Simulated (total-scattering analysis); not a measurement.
# Isotope substitution in liquid Co₈Ni₅₂Cr₄₁

The sample is liquid Co₈Ni₅₂Cr₄₁ at 2030 K, 300 atoms in a periodic box. The method: classical molecular dynamics, 2NN MEAM potential (Wang, Kwon, Kim and Lee, npj Comput. Mater. 9, 60 (2023)). The density is 7.10 g/cm³. All curves are averages over 8.0 ps. How it was made: 300 atoms placed at random at 7.18 g/cm³, melted at 2940 K for 8 ps, cooled at 200 K/ps. Whether it lies above its melting point isn't tested. F(Q) was worked out twice from the same atoms, with all Ni as ⁵⁸Ni and as ⁶²Ni.

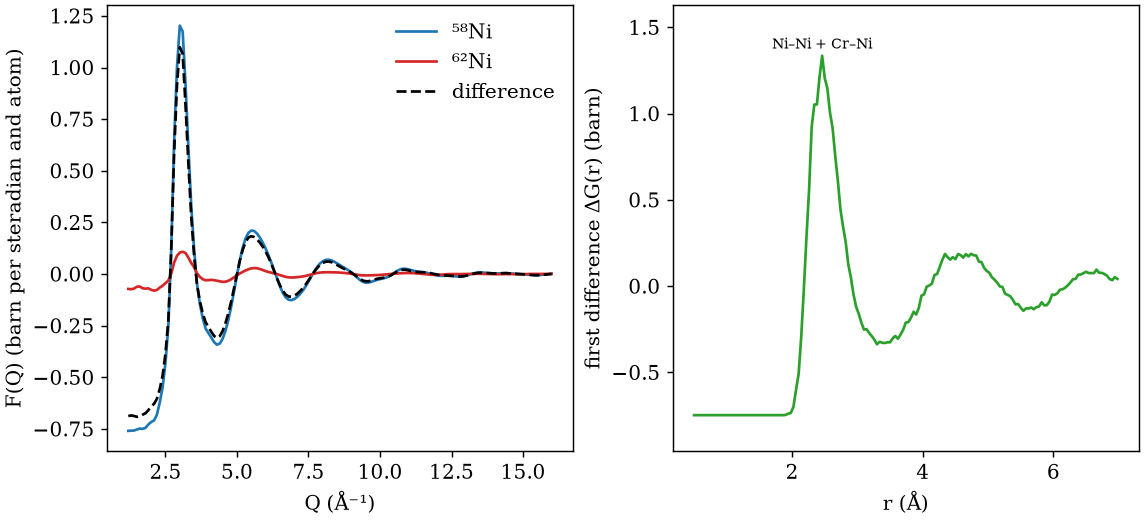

⁵⁸Ni scatters neutrons with a length of 14.40 fm, ⁶²Ni with −8.70 fm. All other atoms scatter as before, so in the difference of the two F(Q) every pair without Ni cancels. What is left weighs Cr–Ni with 47 %, Ni–Ni with 47 % and Co–Ni with 6 %. The right panel shows the same difference by distance, taken straight from the pair functions: a peak at 2.46 Å for Ni–Ni and Cr–Ni. The negative length of ⁶²Ni turns the waves of its pairs with other elements upside down, where they cancel part of the others: its F(Q) varies much less.

Cost of the run (LAMMPS, dynamics of 13862 steps in all, Cr122Co23Ni155, 300 atoms): 45 s of wall time on 1 thread of Arm Neoverse V2, shared host.
